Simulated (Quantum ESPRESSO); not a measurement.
# LiF: electron bands

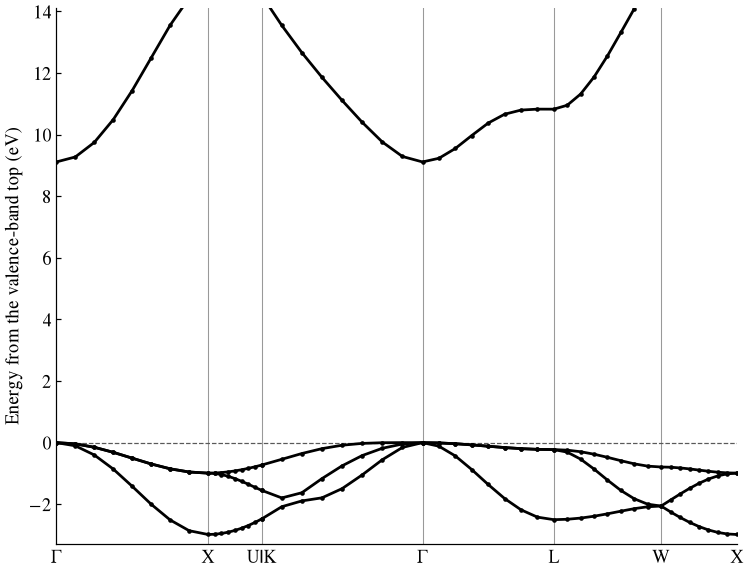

Griceite (LiF) in the cubic space group Fm3̄m, a = 4.028 Å. These bands were computed with PBE in Quantum ESPRESSO (a plane-wave cutoff of 980 eV). Dots are the computed points. Zero is the top of the valence band.

On the lines shown, the highest filled state is between Γ and K (about 13 % of the way from Γ), the lowest empty one at Γ. The gap is 9.11 eV, only 1 meV less than the smallest vertical one. The top valence bands (3 of them) reach down to −3.0 eV. Gaps from PBE tend to fall short of measured ones, often by a third or more.

| point | highest filled (eV) | lowest empty (eV) | difference (eV) |
| --- | --- | --- | --- |
| Γ | 0.00 | 9.11 | 9.11 |
| X | −0.99 | 14.82 | 15.81 |
| U | −0.73 | 14.53 | 15.26 |
| K | −0.73 | 14.53 | 15.26 |
| L | −0.23 | 10.83 | 11.05 |
| W | −0.79 | 15.08 | 15.87 |

Some of these levels lie outside the frame of the plot.

Wall times in the study that this comes from, which may hold more runs than are used here (Quantum ESPRESSO's pw.x, PBE, LiF, 2 atoms, cutoff 72 Ry), all on 8 MPI ranks of Arm Neoverse V2, shared host:

| run | k-mesh | wall time |
| --- | --- | --- |
| SCF | 8×8×8 | 1.4 s |
| bands at fixed density | – | 1.1 s |

Each time is that of one step. Some steps read the files of earlier runs, which need not all be listed here.

[This study's Quantum ESPRESSO runs used version 7.5.]
